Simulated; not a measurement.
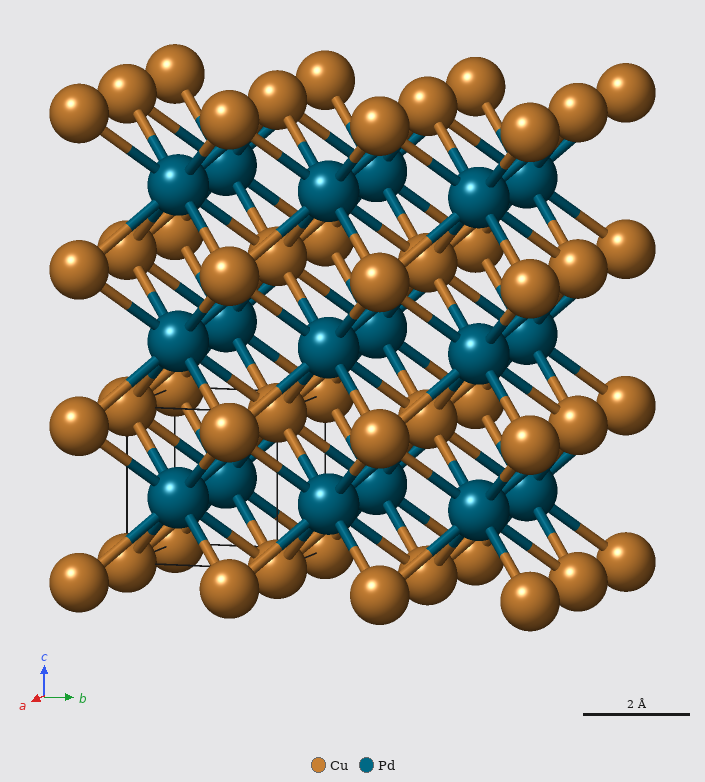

Figure 1. The structure as given in the input (ball-and-stick view of the cell of the calculation, repeated 2 × 3 × 3, seen slightly off an axis). An atom can appear more than once, as a periodic image. Near neighbours in the periodic cell (some may lie outside the picture): Cu has 8 Pd at 2.58 Å; Pd has 8 Cu at 2.58 Å.

Single-point calculation, with input and output: CuPd

- system: CuPd (2 atoms in the cell)
- method: DFT PBEsol, scalar-relativistic, plane waves, PAW, no spin polarisation

The structure derives from an entry of the Crystallography Open Database. It belongs to a series of runs on one base structure; here: volume × 1.02, shape and atoms relaxed.

### The program's output
```
Engine: dft, aarch64-unknown-linux-gnu
Pseudopotentials: kind: paw
Pseudopotential: Cu, paw, valence charge 19, recommended cutoff 420 eV (normal), Cu.paw
Pseudopotential: Pd, paw, valence charge 18, recommended cutoff 420 eV (normal), Pd.paw
Functional definition: PBEsol
  exchange = pbesol_x
  correlation = pbesol_c
Crystal: 2 atoms, lattice volume = 26.519 Å³
Basis set: ecut = 420 eV, 485 PW (Γ), exchange–correlation on 40×40×40 points (8 copies of the dense FFT grid, shifted against one another)
Bands: 23, of which v1, the nominal top of the filled ones, is band 19 counted from 1 (18 counted from 0)
Symmetry: 48 space group operations
Space group: Pm-3m (ITA 221), of the structure as read, at distance tolerance 3.0e-5 Å
k-points: 120 of 2744
Non-local potential: Cu, projectors of the file, l = 0: 3, l = 1: 2, l = 2: 3, l = 3: 1
Non-local potential: Pd, projectors of the file, l = 0: 2, l = 1: 2, l = 2: 2, l = 3: 1
PAW form: soft (Blöchl's): semilocal exchange-correlation on the pseudo side does not see the compensation charge
PAW frozen core: Cu, regenerated for the run's functional, and the local potential with it (the file was generated under x = pbe(κ = 0.804, μ = 0.2195149727645171), c = pbe(β = 0.06672455060314922))
PAW frozen core: Pd, regenerated for the run's functional, and the local potential with it (the file was generated under x = pbe(κ = 0.804, μ = 0.2195149727645171), c = pbe(β = 0.06672455060314922))
PAW one-centre angular grid: Cu, 590 points (default); XC on 64 Gauss nodes
PAW one-centre angular grid: Pd, 590 points (default); XC on 64 Gauss nodes
Initial density: superposition of atomic densities (neutral atoms: chi_scale 0, normalization atom), corrected by the library's trained network
Initial wavefunctions: pseudopotential atomic-orbital guess
Functional: x = pbesol(κ = 0.804, μ = 0.12345679012345678), c = pbesol(β = 0.046)
SCF iter   1: F=—  HF=-13495.696021 eV  |F-HF|=—  |Δ(HF+E_count)|=         —  Δρ=1.60e-2  dr2=4.22e-2  ethr=1.77e-3  ⟨swp⟩=5.1  Hψ=11258  notcnv=0
preconditioner: auto → none  [metal: Δε(μ)=0.108 eV  Ē_g=10.682 eV  σ=0.150 eV  W_gap=0.18  n_scr=6 (ndim 8)  ℏωp=33.0 eV  f_vac=0.000  D(μ)=1.30/eV (n_scr^D=6)  sad-step TF]
SCF iter   2: F=—  HF=-13495.687977 eV  |F-HF|=—  |Δ(HF+E_count)|=   8.04e-3  Δρ=5.62e-3  dr2=8.09e-3  ethr=1.14e-4  ⟨swp⟩=2.3  Hψ=5089  notcnv=0
SCF iter   3: F=—  HF=-13495.686244 eV  |F-HF|=—  |Δ(HF+E_count)|=   1.73e-3  Δρ=1.09e-3  dr2=1.56e-4  ethr=2.19e-5  ⟨swp⟩=2.4  Hψ=4117  notcnv=0
SCF iter   4: F=—  HF=-13495.686192 eV  |F-HF|=—  |Δ(HF+E_count)|=   5.19e-5  Δρ=2.31e-4  dr2=1.69e-5  ethr=4.23e-7  ⟨swp⟩=2.3  Hψ=4618  notcnv=0
SCF iter   5: F=—  HF=-13495.686146 eV  |F-HF|=—  |Δ(HF+E_count)|=   4.59e-5  Δρ=3.18e-5  dr2=1.91e-7  ethr=4.57e-8  ⟨swp⟩=1.6  Hψ=3130  notcnv=0
SCF iter   6: F=-13495.686146 eV  HF=-13495.686146 eV  |F-HF|=3.73e-10  |Δ(HF+E_count)|=   2.10e-8  Δρ=1.82e-6  dr2=5.42e-10  ethr=2.70e-10  ⟨swp⟩=5.1  Hψ=10893  notcnv=0
SCF 1 converged in 6 iterations: F = -13495.686146 eV  dr2 = 5.42e-10
  greatest PAW one-centre occupation: 1.000 electrons in one spin orbital (limit 2), on the Cu atom at site 0 (counted from 0), in its partial waves of l = 0
```

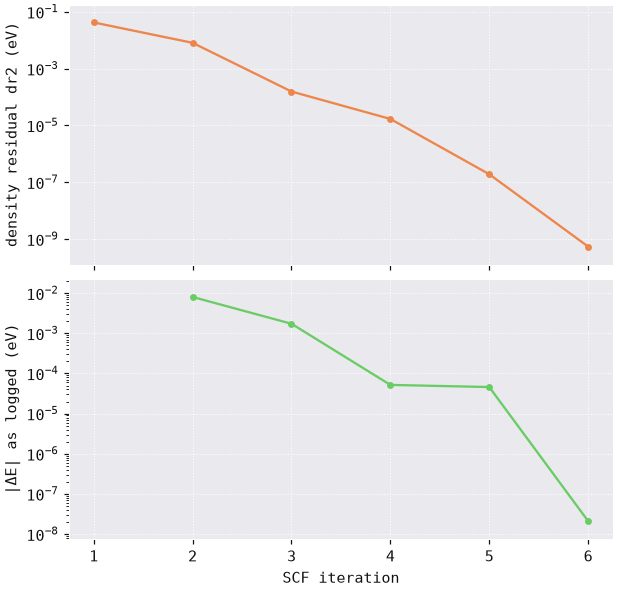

Figure 2. Convergence of the self-consistent field: density residual dr2 and size of the energy change against the SCF iteration. The residual falls at every step.

```
SCF converged after 6 iterations
Free energy (F): -13495.686146 eV
Harris-Foulkes:  -13495.686146 eV  (|F-HF|=3.73e-10)
Internal energy: -13495.582540 eV  (E = F + TS)
E sigma→0 (E₀):  -13495.634343 eV
Entropy (-TS):   -0.103607 eV (-51.803 meV/atom)
Fermi energy:    18.066438 eV
--- Per-component energies (eV) ---
  E_band       = -486.530946
  E_kinetic    = 814.057244
  E_local      = -5868.170287  (includes V_loc(G=0)·N_el)
  E_nonlocal   = 612.436568
  E_hartree    = 2531.427817
  E_xc         = -256.594146
  E_vxc        = -326.414220  (∫ρ·V_xc dr)
  E_paw        = -5312.473876  (= ΣΔE_a)
  E_vpaw       = -781.296819  (= ΣTr[D̂ρ^β])
  E_aug_tail   = 0.000405  (compensation charges beyond the density's cutoff)
  E_ewald      = -6016.774991
  E_core_change = 0.508726  (= ΣΔE_core)
  E_smearing   = -0.103607  (= −TS)
  E_closure    = -0.000000  (closes the sum)
  Σ components = -13495.686146   (vs F -13495.686146, Δ=0.00e0)
--- Forces (eV/Å), atoms counted from 1 ---
  atom   1  Cu    -0.00000000     0.00000000    -0.00000000
  atom   2  Pd     0.00000000    -0.00000000     0.00000000
  max |Σ_I F_I| component: 1.17e-29 eV/Å
--- Stress (GPa, compression-positive) ---
       -3.461766       0.000000       0.000000
        0.000000      -3.461766       0.000000
        0.000000       0.000000      -3.461766
  P = ⅓ Tr σ = -3.4618 GPa (-34.618 kbar)
--- Band table (eV; the first three rows and the last of 120) ---
  k-point 0: bands = ["-93.4745", "-65.8270", "-51.0007", "-51.0007", "-51.0007", "-31.5370", "-31.5370", "-31.5370", "10.0520", "13.3622", "13.3622", "15.4814", "15.4814", "15.4814", "16.8306", "16.8306", "17.8022", "17.8022", "17.8022", "26.8368", "26.8368", "26.8368", "33.9525"]
  k-point 1: bands = ["-93.4745", "-65.8267", "-51.0012", "-51.0007", "-51.0007", "-31.5417", "-31.5366", "-31.5366", "10.1510", "13.4016", "13.4126", "15.4802", "15.4802", "15.5075", "16.7897", "16.8469", "17.7089", "17.7089", "17.7735", "26.2189", "27.0409", "27.0409", "33.8789"]
  k-point 2: bands = ["-93.4744", "-65.8259", "-51.0023", "-51.0006", "-51.0006", "-31.5549", "-31.5357", "-31.5357", "10.4432", "13.5180", "13.5539", "15.4795", "15.4795", "15.5843", "16.6692", "16.8940", "17.4583", "17.4583", "17.6893", "24.8319", "27.6226", "27.6226", "33.6733"]
  k-point 119: bands = ["-93.4733", "-65.8089", "-51.0078", "-51.0078", "-51.0078", "-31.6131", "-31.6131", "-31.6131", "13.9960", "13.9960", "13.9960", "15.2886", "15.2886", "15.2886", "16.7172", "16.7172", "17.7190", "17.7190", "24.2824", "25.8545", "25.8545", "25.8545", "27.2512"]
```

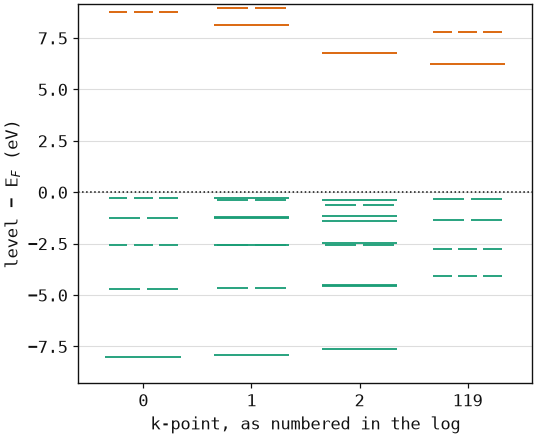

Figure 3. Kohn–Sham levels near the Fermi level (dotted) at the few k-points that the log prints; levels within 0.02 eV of each other stand side by side. The system is metallic on the full mesh.

The run was set up as follows.

### Input
```yaml
crystal:
  lattice:
    - [2.9820765635, 0.0, 0.0]
    - [0.0, 2.9820765635, 0.0]
    - [0.0, 0.0, 2.9820765635]
  atoms:
    - { symbol: Cu, position: [0.0, 0.0, 0.0] }
    - { symbol: Pd, position: [0.5, 0.5, 0.5] }
basis:
  ecutwfc: 420
kpoints:
  mp_grid: { grid: [14, 14, 14] }
hamiltonian:
  xc: pbesol
scf:
  occupations: { method: fermi_dirac, width: 0.15 }
output:
  forces: true
  stress: true
  eigenvalues: true
```

Command:
```bash
dft run input.yaml --threads 1 --pin off --max-ram 3072MiB --backend cpu --events-out ev --progress --plain --runs-dir out
```

### Summary

| quantity | value |
| --- | --- |
| outcome | converged |
| space group (tolerance 0.01 Å) | Pm-3m (221) |
| electrons treated | 37 |
| free energy | −13495.6861 eV |
| Fermi energy | 18.066 eV |
| gap on the k-point mesh | none (metallic) |
| pressure | −3.46 GPa |
| largest force (length of the vector) | under 0.001 eV/Å |
| hardware | 1 thread of Arm Neoverse V1, 24 GiB of memory available, shared host |
| wall time | 3.4 s |
| peak memory | 0.34 GiB |

### Notes

Results for this metal are sensitive to the k-point mesh.
